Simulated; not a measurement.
## Cu_i (void) (+2) in a 54-atom cell of GaN (F-43m)

One charge state (+2) of a interstitial in GaN (F-43m), run in a cell of 54 host atoms with 1 Cu put in.

Program: an electronic-structure code. Level of theory: plane-wave PAW DFT, r2SCAN; relaxation and single points of a defect supercell at fixed charge in a uniform background. Results are calculated unless marked as measured.

## Step 1: Starting point

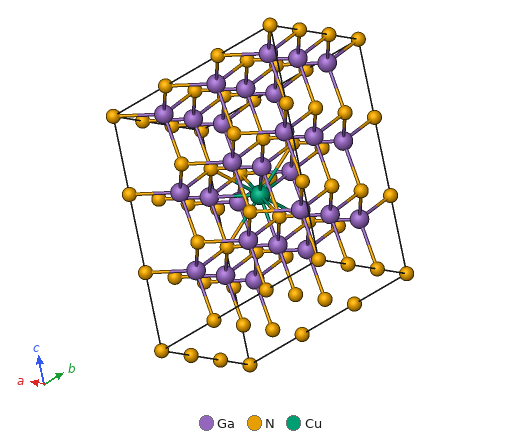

The cell as given, slightly off an axis (gallium purple, nitrogen orange, copper teal). Bonds to atoms that aren't drawn are left out. Some periodic images of atoms are drawn too.

The cell holds 55 atoms: 27 Ga, 27 N and 1 Cu. Cell: a = 9.542 Å, b = 9.542 Å, c = 9.542 Å, α = 60.0°, β = 60.0°, γ = 60.0°. It derives from GaN (space group F-43m). Nearest the centre at fractional (0.250, 0.250, 0.917): Cu55 at 0.00 Å, Ga25 at 1.95 Å, Ga7 at 1.95 Å, Ga19 at 1.95 Å, Ga29 at 1.95 Å, N20 at 2.25 Å, N8 at 2.25 Å, N2 at 2.25 Å. The cell carries charge +2.

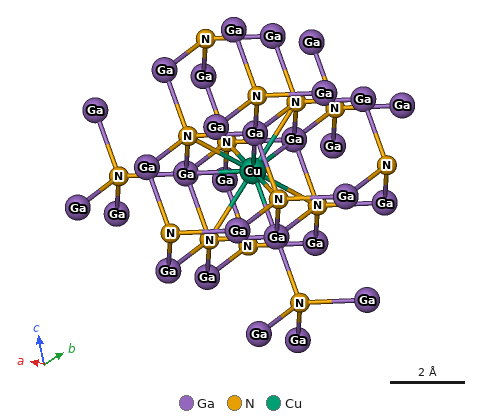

The atoms within 5 Å of the centre.

Structure file:

```xyz
55
Lattice="0.0000 6.7473 6.7473 6.7473 0.0000 6.7473 6.7473 6.7473 0.0000" Properties=species:S:1:pos:R:3 pbc="T T T"
Ga    0.0000    0.0000    0.0000
N     1.1245    1.1245    1.1245
Ga    2.2491    2.2491    0.0000
N     3.3736    3.3736    1.1245
Ga    4.4982    4.4982    0.0000
N     5.6227    5.6227    1.1245
Ga    2.2491    0.0000    2.2491
N     3.3736    1.1245    3.3736
Ga    4.4982    2.2491    2.2491
N     5.6227    3.3736    3.3736
Ga    6.7473    4.4982    2.2491
N     7.8718    5.6227    3.3736
Ga    4.4982    0.0000    4.4982
N     5.6227    1.1245    5.6227
Ga    6.7473    2.2491    4.4982
N     7.8718    3.3736    5.6227
Ga    8.9964    4.4982    4.4982
N    10.1209    5.6227    5.6227
Ga    0.0000    2.2491    2.2491
N     1.1245    3.3736    3.3736
Ga    2.2491    4.4982    2.2491
N     3.3736    5.6227    3.3736
Ga    4.4982    6.7473    2.2491
N     5.6227    7.8718    3.3736
Ga    2.2491    2.2491    4.4982
N     3.3736    3.3736    5.6227
Ga    4.4982    4.4982    4.4982
N     5.6227    5.6227    5.6227
Ga    6.7473    6.7473    4.4982
N     7.8718    7.8718    5.6227
Ga    4.4982    2.2491    6.7473
N     5.6227    3.3736    7.8718
Ga    6.7473    4.4982    6.7473
N     7.8718    5.6227    7.8718
Ga    8.9964    6.7473    6.7473
N    10.1209    7.8718    7.8718
Ga    0.0000    4.4982    4.4982
N     1.1245    5.6227    5.6227
Ga    2.2491    6.7473    4.4982
N     3.3736    7.8718    5.6227
Ga    4.4982    8.9964    4.4982
N     5.6227   10.1209    5.6227
Ga    2.2491    4.4982    6.7473
N     3.3736    5.6227    7.8718
Ga    4.4982    6.7473    6.7473
N     5.6227    7.8718    7.8718
Ga    6.7473    8.9964    6.7473
N     7.8718   10.1209    7.8718
Ga    4.4982    4.4982    8.9964
N     5.6227    5.6227   10.1209
Ga    6.7473    6.7473    8.9964
N     7.8718    7.8718   10.1209
Ga    8.9964    8.9964    8.9964
N    10.1209   10.1209   10.1209
Cu    7.8718    7.8718    3.3736
```

The host's dielectric constants go in as inputs: 6.00 for the electrons alone, 10.56 with the ions, computed on the host (DFPT, PBEsol, on the r2SCAN cell), and a cell off the functional's own equilibrium shifts the ionic part.

The cell's shortest repeat is 9.5 Å.

The total moment is held at 1 μB.

## Step 2: Relaxing the atoms, r2SCAN

Random displacements of about 0.05 Å break the site symmetry at the start, so that the relaxation can reach a distorted minimum if there is one. Forces are taken on a 2×2×2 shifted mesh. The cell holds 2 electrons fewer than the neutral one, with a uniform background that keeps it neutral on the whole. The electron count is odd, so at least one spin is unpaired; this run locks the moment at 1 μB.

qp2_M1.relax/input.yaml reads:

```yaml
crystal:
  lattice:
    - [0.0, 6.74729083, 6.74729083]
    - [6.74729083, 0.0, 6.74729083]
    - [6.74729083, 6.74729083, 0.0]
  atoms:
    - { symbol: Ga, position: [0.0, 0.0, 0.0] }
    - { symbol: "N", position: [0.08333333, 0.08333333, 0.08333333] }
    - { symbol: Ga, position: [0.0, 0.0, 0.33333333] }
    - { symbol: "N", position: [0.08333333, 0.08333333, 0.41666667] }
    - { symbol: Ga, position: [0.0, 0.0, 0.66666667] }
    - { symbol: "N", position: [0.08333333, 0.08333333, 0.75] }
    - { symbol: Ga, position: [0.0, 0.33333333, 0.0] }
    - { symbol: "N", position: [0.08333333, 0.41666667, 0.08333333] }
    - { symbol: Ga, position: [0.0, 0.33333333, 0.33333333] }
    - { symbol: "N", position: [0.08333333, 0.41666667, 0.41666667] }
    - { symbol: Ga, position: [0.0, 0.33333333, 0.66666667] }
    - { symbol: "N", position: [0.08333333, 0.41666667, 0.75] }
    - { symbol: Ga, position: [0.0, 0.66666667, 0.0] }
    - { symbol: "N", position: [0.08333333, 0.75, 0.08333333] }
    - { symbol: Ga, position: [0.0, 0.66666667, 0.33333333] }
    - { symbol: "N", position: [0.08333333, 0.75, 0.41666667] }
    - { symbol: Ga, position: [0.0, 0.66666667, 0.66666667] }
    - { symbol: "N", position: [0.08333333, 0.75, 0.75] }
    - { symbol: Ga, position: [0.33333333, 0.0, 0.0] }
    - { symbol: "N", position: [0.41666667, 0.08333333, 0.08333333] }
    - { symbol: Ga, position: [0.33333333, 0.0, 0.33333333] }
    - { symbol: "N", position: [0.41666667, 0.08333333, 0.41666667] }
    - { symbol: Ga, position: [0.33333333, 0.0, 0.66666667] }
    - { symbol: "N", position: [0.41666667, 0.08333333, 0.75] }
    - { symbol: Ga, position: [0.33333333, 0.33333333, 0.0] }
    - { symbol: "N", position: [0.41666667, 0.41666667, 0.08333333] }
    - { symbol: Ga, position: [0.33333333, 0.33333333, 0.33333333] }
    - { symbol: "N", position: [0.41666667, 0.41666667, 0.41666667] }
    - { symbol: Ga, position: [0.33333333, 0.33333333, 0.66666667] }
    - { symbol: "N", position: [0.41666667, 0.41666667, 0.75] }
    - { symbol: Ga, position: [0.33333333, 0.66666667, 0.0] }
    - { symbol: "N", position: [0.41666667, 0.75, 0.08333333] }
    - { symbol: Ga, position: [0.33333333, 0.66666667, 0.33333333] }
    - { symbol: "N", position: [0.41666667, 0.75, 0.41666667] }
    - { symbol: Ga, position: [0.33333333, 0.66666667, 0.66666667] }
    - { symbol: "N", position: [0.41666667, 0.75, 0.75] }
    - { symbol: Ga, position: [0.66666667, 0.0, 0.0] }
    - { symbol: "N", position: [0.75, 0.08333333, 0.08333333] }
    - { symbol: Ga, position: [0.66666667, 0.0, 0.33333333] }
    - { symbol: "N", position: [0.75, 0.08333333, 0.41666667] }
    - { symbol: Ga, position: [0.66666667, 0.0, 0.66666667] }
    - { symbol: "N", position: [0.75, 0.08333333, 0.75] }
    - { symbol: Ga, position: [0.66666667, 0.33333333, 0.0] }
    - { symbol: "N", position: [0.75, 0.41666667, 0.08333333] }
    - { symbol: Ga, position: [0.66666667, 0.33333333, 0.33333333] }
    - { symbol: "N", position: [0.75, 0.41666667, 0.41666667] }
    - { symbol: Ga, position: [0.66666667, 0.33333333, 0.66666667] }
    - { symbol: "N", position: [0.75, 0.41666667, 0.75] }
    - { symbol: Ga, position: [0.66666667, 0.66666667, 0.0] }
    - { symbol: "N", position: [0.75, 0.75, 0.08333333] }
    - { symbol: Ga, position: [0.66666667, 0.66666667, 0.33333333] }
    - { symbol: "N", position: [0.75, 0.75, 0.41666667] }
    - { symbol: Ga, position: [0.66666667, 0.66666667, 0.66666667] }
    - { symbol: "N", position: [0.75, 0.75, 0.75] }
    - { symbol: Cu, position: [0.25, 0.25, 0.916667] }
  host:
    repeats: [3, 3, 3]
    atoms:
      - { symbol: Ga, position: [0.0, 0.0, 0.0] }
      - { symbol: "N", position: [0.25, 0.25, 0.25] }
total_charge: 2
basis:
  ecutwfc: 500
  xc_grid: 2
hamiltonian:
  xc: r2scan
  pseudopotentials: { kind: paw, paw: { folder: soft_1 } }
kpoints:
  mp_grid: { grid: [2, 2, 2], shift: [0.5, 0.5, 0.5] }
magnetization:
  spin_polarized: true
  initial_magnetization: 1
  spin_locking: { lock_magnetization: hard }
scf:
  occupations: { method: fixed }
  max_iter: 80
output:
  forces: true
  charged_corrections:
    epsilon: 6.0
    static_epsilon: 10.56
    defect_position: [0.25, 0.25, 0.916667]
relax:
  f_tol: 0.02
  max_steps: 80
  random_displacement: { amplitude: 0.05, seed: 9887 }
checkpoint:
  write: "../qp2_M1.relax.run"
  compress: false
  write_wavefunctions: true
  write_every: 100000
```

Launch:

```console
$ dft run input.yaml --threads 4 --pin off --max-ram 15073MiB --backend cpu --events-out ev --progress --plain --runs-dir out
```

Numbers of over 12 decimals in the logs are rounded to 6 here.

What it wrote:

```text
[... repeated set-up lines and file paths are left out, and long positions are rounded to six places ...]
Warning: This run holds its total moment fixed (magnetization.spin_locking.lock_magnetization: hard) and mixes its density by anderson or broyden (scf.mixing.algorithm, typed or taken by auto). [...]
Engine: dft, aarch64-unknown-linux-gnu
Pseudopotentials: kind: paw
Pseudopotential: Ga, paw, valence charge 13, recommended cutoff 500 eV (meta_gga), soft_1/Ga.paw
Pseudopotential: N, paw, valence charge 5, recommended cutoff 500 eV (meta_gga), soft_1/N.paw
Pseudopotential: Cu, paw, valence charge 19, recommended cutoff 500 eV (meta_gga), soft_1/Cu.paw
Functional definition: r2SCAN
  parameter k0 = 0.174
  parameter k1 = 0.065
  parameter a1 = 4.9479
  exchange = r2scan_x(k0 = k0, k1 = k1, a1 = a1)
  correlation = r2scan_c
Crystal: 55 atoms, lattice volume = 614.353 Å³
Basis set: ecut = 500 eV, 15593 PW (Γ), exchange–correlation on 144×144×144 points (8 copies of the dense FFT grid, shifted against one another)
Bands: 307, of which v1, the nominal top of the filled ones, is band 252 counted from 1 (251 counted from 0)
Symmetry: 1 space group operations
k-points: 4 of 8 (time reversal used)
Non-local potential: Ga, projectors of the file, l = 0: 2, l = 1: 2, l = 2: 3, l = 3: 1
Non-local potential: N, projectors of the file, l = 0: 2, l = 1: 2, l = 2: 1
Non-local potential: Cu, projectors of the file, l = 0: 3, l = 1: 2, l = 2: 3, l = 3: 1
PAW form: soft (Blöchl's): semilocal exchange-correlation on the pseudo side does not see the compensation charge
PAW frozen core: Ga, regenerated for the run's functional (the file was generated under x = pbe(κ = 0.804, μ = 0.219515), c = pbe(β = 0.066725))
PAW frozen core: N, regenerated for the run's functional (the file was generated under x = pbe(κ = 0.804, μ = 0.219515), c = pbe(β = 0.066725))
PAW frozen core: Cu, regenerated for the run's functional (the file was generated under x = pbe(κ = 0.804, μ = 0.219515), c = pbe(β = 0.066725))
PAW one-centre angular grid: Ga, 590 points (default); XC on 160 Gauss nodes
PAW one-centre angular grid: N, 302 points (default); XC on 160 Gauss nodes
PAW one-centre angular grid: Cu, 590 points (default); XC on 160 Gauss nodes
Initial density: superposition of atomic densities (chi_scale 0.1, normalization cell, long waves kept (reshape's long-wave potential 0.14 eV rms))
Starting moments: Σ|m| = 1 μB on 55 of 55 sites
Initial wavefunctions: pseudopotential atomic-orbital guess
Functional: x = r2scan, c = r2scan; τ floored in thin density (d = 2e-4 eV/Å³)
SCF iter   1: F=—  HF=-119421.180835 eV  |F-HF|=—  |Δ(HF+E_count)|=         —  Δρ=6.33e-2 (↑6.25e-2 ↓6.33e-2)  dr2=7.20e1  dr2_τ=1.80e0  dr2_m=3.38e-2  M=1.000 μB ∫|m|=1.032 μB  β_m=1.20  ethr=3.10e-3  ⟨swp⟩=5.0  Hψ=6834  notcnv=0  defer=424
preconditioner: auto → Resta (q_TF=auto, 2.639 Å⁻¹)  ε∞=4.4  [insulator: Δε(μ)=0.057 eV  Ē_g=18.057 eV  n_scr=180 (ndim 8)  ℏωp=33.3 eV  f_vac=0.000  ε∞_Penn≈4.4]
spin=Collinear: Resta preconditioning applied to the charge; magnetization (m = ρ↑ − ρ↓) channel mixes plain (no charge-response kernel on spin).
SCF iter   2: F=—  HF=-119407.972014 eV  |F-HF|=—  |Δ(HF+E_count)|=    1.32e1  Δρ=4.03e-2 (↑4.03e-2 ↓3.97e-2)  dr2=2.69e1  dr2_τ=9.10e-2  dr2_m=1.94e-3  M=1.000 μB ∫|m|=1.210 μB  β_m=1.20  ethr=3.10e-3  ⟨swp⟩=2.5  Hψ=4664  notcnv=0  defer=409  κ⁻¹=1.0e0(r=1)
SCF iter   3: F=—  HF=-119404.824794 eV  |F-HF|=—  |Δ(HF+E_count)|=    3.15e0  Δρ=1.71e-2 (↑1.65e-2 ↓1.71e-2)  dr2=4.06e0  dr2_τ=2.34e-2  dr2_m=2.38e-3  M=1.000 μB ∫|m|=1.276 μB  β_m=1.20  ethr=3.10e-3  ⟨swp⟩=2.1  Hψ=4043  notcnv=0  defer=417  κ⁻¹=7.4e-2(r=2)
SCF iter   4: F=—  HF=-119404.518511 eV  |F-HF|=—  |Δ(HF+E_count)|=   3.06e-1  Δρ=9.01e-3 (↑9.01e-3 ↓8.85e-3)  dr2=1.20e0  dr2_τ=1.10e-2  dr2_m=3.73e-4  M=1.000 μB ∫|m|=1.239 μB  β_m=1.20  ethr=8.06e-4  ⟨swp⟩=2.0  Hψ=2708  notcnv=0  defer=426  κ⁻¹=9.9e-3(r=3)
SCF iter   5: F=—  HF=-119404.458000 eV  |F-HF|=—  |Δ(HF+E_count)|=   6.05e-2  Δρ=2.90e-3 (↑2.90e-3 ↓2.86e-3)  dr2=1.08e-1  dr2_τ=6.30e-4  dr2_m=1.40e-3  M=1.000 μB ∫|m|=1.224 μB  β_m=1.20  ethr=2.39e-4  ⟨swp⟩=3.0  Hψ=4059  notcnv=0  defer=428  κ⁻¹=9.0e-4(r=4)
SCF iter   6: F=—  HF=-119404.480055 eV  |F-HF|=—  |Δ(HF+E_count)|=   2.21e-2  Δρ=2.33e-3 (↑2.33e-3 ↓2.26e-3)  dr2=6.36e-2  dr2_τ=3.09e-4  dr2_m=1.40e-4  M=1.000 μB ∫|m|=1.229 μB  β_m=1.20  ethr=2.14e-5  ⟨swp⟩=2.0  Hψ=2063  notcnv=0  defer=428  κ⁻¹=2.5e-4(r=5)
SCF iter   7: F=—  HF=-119404.512187 eV  |F-HF|=—  |Δ(HF+E_count)|=   3.21e-2  Δρ=9.31e-4 (↑9.31e-4 ↓9.18e-4)  dr2=1.01e-2  dr2_τ=5.88e-5  dr2_m=4.52e-4  M=1.000 μB ∫|m|=1.245 μB  β_m=1.20  ethr=1.26e-5  ⟨swp⟩=2.5  Hψ=4075  notcnv=0  defer=428  κ⁻¹=1.0e-4(r=6)
SCF iter   8: F=—  HF=-119404.515746 eV  |F-HF|=—  |Δ(HF+E_count)|=   3.56e-3  Δρ=4.89e-4 (↑3.51e-4 ↓4.89e-4)  dr2=3.16e-3  dr2_τ=1.14e-5  dr2_m=7.63e-5  M=1.000 μB ∫|m|=1.243 μB  β_m=1.20  ethr=2.01e-6  ⟨swp⟩=3.0  Hψ=4075  notcnv=0  defer=428  κ⁻¹=4.7e-5(r=7)
SCF iter   9: F=—  HF=-119404.516260 eV  |F-HF|=—  |Δ(HF+E_count)|=   5.14e-4  Δρ=2.77e-4 (↑1.67e-4 ↓2.77e-4)  dr2=8.28e-4  dr2_τ=2.62e-6  dr2_m=3.04e-5  M=1.000 μB ∫|m|=1.238 μB  β_m=1.20  ethr=6.28e-7  ⟨swp⟩=2.0  Hψ=4262  notcnv=0  defer=420  κ⁻¹=4.6e-6(r=8)
[...]
relax step   6: F+E_penalty+E_count = -119409.21546420 eV  Δ(F+E_penalty+E_count) = -8.385e-4 eV  max|allowed force component| = 2.317e-2 eV/Å  Δτ_max = 0.0180 Å  (9 SCF iters, dr2 threshold 5.46e-7 eV, accepted)
[...]
relax step   7: F+E_penalty+E_count = -119409.21602961 eV  Δ(F+E_penalty+E_count) = -5.654e-4 eV  max|allowed force component| = 1.258e-2 eV/Å  Δτ_max = 0.0083 Å  (10 SCF iters, accepted)
NSCF: frozen V_eff on 4 k-points
the band table was solved once a step of the walk had ended and its energy, with any forces and stress, was formed, with the checks that follow a solve (9599 applications of the Hamiltonian). They found nothing against the state; [...]
iter 1 solved again at ethr=3.14e-12 eV; its pass at ethr=3.10e-3 eV (dr2=1.58e-8 eV) is discarded
SCF iter   1: F=—  HF=-119409.216030 eV  |F-HF|=—  |Δ(HF+E_count)|=         —  Δρ=1.30e-6 (↑8.44e-7 ↓1.30e-6)  dr2=1.60e-8  dr2_τ=9.38e-11  dr2_m=9.71e-10  M=1.000 μB ∫|m|=1.188 μB  β_m=1.20  ethr=3.14e-12  ⟨swp⟩=2.5  Hψ=8753  notcnv=0
SCF iter   2: F=-119409.216030 eV  HF=-119409.216030 eV  |F-HF|=3.19e-9  |Δ(HF+E_count)|=   3.54e-9  Δρ=7.08e-7 (↑7.08e-7 ↓5.25e-7)  dr2=5.59e-9  dr2_τ=3.09e-11  dr2_m=1.83e-10  M=1.000 μB ∫|m|=1.188 μB  ethr=3.14e-12  ⟨swp⟩=3.0  Hψ=4508  notcnv=0
SCF 8 converged in 2 iterations: F = -119409.216030 eV  dr2 = 5.59e-9
NSCF: frozen V_eff on 4 k-points
the band table was solved once a step of the walk had ended and its energy, with any forces and stress, was formed, with the checks that follow a solve (7312 applications of the Hamiltonian). They found nothing against the state; [...]
SCF converged after 2 iterations
Stability not checked: this state was not tested for a lower state beside it, because the mixer in use, unlike msr1, does not test its closes by its own steps (another_mixer; see scf.mixing.algorithm and scf.lower_state_search)
Magnetization: 1.0000 μB (252.0000 up, 251.0000 down)
Absolute magnetization: 1.1870 μB (∫|ρ↑−ρ↓|, with the PAW one-centre terms)
Spin contamination: 0.0033 ħ² per cell (⟨S²⟩ above its minimum at these occupations)
Per-site moments (μB) at R_I (Å): [(0.00166606, 0.797455), (0.096522, 0.819516), (0.00175797, 0.797128), [... 52 left out ...]
Free energy (F): -119409.216030 eV
Harris-Foulkes:  -119409.216030 eV  (|F-HF|=3.19e-9)
Internal energy: -119409.216030 eV  (E = F + TS)
E sigma→0 (E₀):  -119409.216030 eV
Fermi energy:    9.866332 (↑ 9.729064, ↓ 9.866332) eV
--- Per-component energies (eV) ---
  E_band       = -770.940410
  E_kinetic    = 6732.943613
  E_local      = -44267.959332  (includes V_loc(G=0)·N_el)
  E_nonlocal   = -528.925980
  E_hartree    = 26960.821025
  E_xc         = -3174.521353
  E_vxc        = -3848.340500  (∫ρ·V_xc dr)
  E_paw        = -59647.859001  (= ΣΔE_a)
  E_vpaw       = -12990.610258  (= ΣTr[D̂ρ^β])
  E_aug_tail   = 0.001001  (compensation charges beyond the density's cutoff)
  E_vtau       = 210.314253  (kinetic-family band-sum trace: ∫τ·v_τ [+ j·A + Jᵃ·Aᵃ] dr)
  E_ewald      = -45464.983882
  E_core_change = -18.732121  (= ΣΔE_core)
  E_smearing   = -0.000000  (= −TS)
  E_closure    = -0.000000  (closes the sum)
  E_deformation_potential = 37.030345  (in the stress; not in F)
  Σ components = -119409.216030   (vs F -119409.216030, Δ=0.00e0)
--- Forces (eV/Å), atoms counted from 1 ---
  atom   1  Ga    -0.00018147     0.00469688    -0.00034621
  atom   2  N     -0.00040037    -0.00055075    -0.00430412
  [... 4 atoms left out ...]
  atom   7  Ga     0.00198841     0.00203198     0.01157333
  atom   8  N      0.00632799     0.00057272    -0.00423808
  [... 3 atoms left out ...]
  atom  12  N     -0.00109310    -0.00450634    -0.00318909
  [... 6 atoms left out ...]
  atom  19  Ga     0.00399570    -0.00770732     0.00824405
  atom  20  N     -0.00293536     0.00816765    -0.00506239
  [... 4 atoms left out ...]
  atom  25  Ga     0.00357110    -0.01257004     0.00262793
  [... 3 atoms left out ...]
  atom  29  Ga     0.00391317     0.00673460     0.00059729
  atom  30  N     -0.00456040    -0.00212666    -0.00244078
  [... 24 atoms left out ...]
  atom  55  Cu     0.00544769     0.00578745     0.01001101
  max |Σ_I F_I| component: 1.14e-3 eV/Å
--- Charged-cell corrections in eV (Makov–Payne, q = +2.000 e, ε = 10.560) ---
  F (periodic)     = -119409.216030  (uncorrected; the corrections below are reported, never added to it)
  E_corr1          = +0.926584  (monopole, q²α_M/2εL)
  F Makov-Payne    = -119408.289446  (F + E_corr1; no measured alignment; for a localised charge, not one spread in a band: unchecked)
  no potential alignment in this run, which stands beside a crystal: run the host's input off dft write-host-input, and read the two finished runs by dft place-levels (neither reads a slab, a wire or a sheet, whose cell leaves a vacuum)
--- Band table (eV; the first three rows and the last of 8) ---
  k-point 0 ↑: bands = ["-107.1176", "-63.1838", "-63.1791", "-62.5484", [... 299 left out ...] "19.2306", "19.3774", "20.1574", "20.2704"]
  k-point 1 ↑: bands = ["-107.1176", "-63.1838", "-63.1791", "-62.5484", [... 299 left out ...] "18.9352", "19.4476", "19.6450", "19.8480"]
  [... further k-points left out ...]
--- Relaxed structure (7 steps of the walk, 7 accepted, 0 SCFs on fresh bases) ---
  F+E_penalty+E_count = -119409.21602961 eV   max|allowed force component| = 1.258e-2 eV/Å
  atoms:
    - { symbol: Ga, position: [0.000857, 0.001254, -0.003618] }
    - { symbol: N, position: [0.087952, 0.086973, 0.078546] }
    [... 4 atoms left out ...]
    - { symbol: Ga, position: [-0.029787, 0.346425, 0.012865] }
    - { symbol: N, position: [0.079745, 0.420318, 0.086571] }
    [... 3 atoms left out ...]
    - { symbol: N, position: [0.087936, 0.412281, 0.753271] }
    [... 6 atoms left out ...]
    - { symbol: Ga, position: [0.347626, -0.030789, 0.002552] }
    - { symbol: N, position: [0.413322, 0.086618, 0.078416] }
    [... 4 atoms left out ...]
    - { symbol: Ga, position: [0.337323, 0.346050, 0.012472] }
    [... 3 atoms left out ...]
    - { symbol: Ga, position: [0.347580, 0.336342, 0.635468] }
    - { symbol: N, position: [0.413358, 0.412257, 0.752818] }
    [... 24 atoms left out ...]
    - { symbol: Cu, position: [0.250297, 0.249424, 0.915647] }
```

It took 22 min on 4 threads of Arm Neoverse V1, shared host; peak memory 6.3 GiB; 86 min of CPU time.

(Continued in part 2 of 2.)

[Logs are printed without paths, hosts, clocks, repeated set-up lines and the standing remarks that a program may print on its own settings, such as how far it seeks lower states.]

[Hosts, paths, dates, database ids (printed as entryN), source tags and the programs' standing remarks are cut or masked in the printed files.]

[A defect's name tells the site on which it was built; relaxed atoms can leave that site.]

[For some hosts the program warned that the k-mesh of the response run may be too coarse for force constants and the static dielectric constant; such warnings are not shown here.]
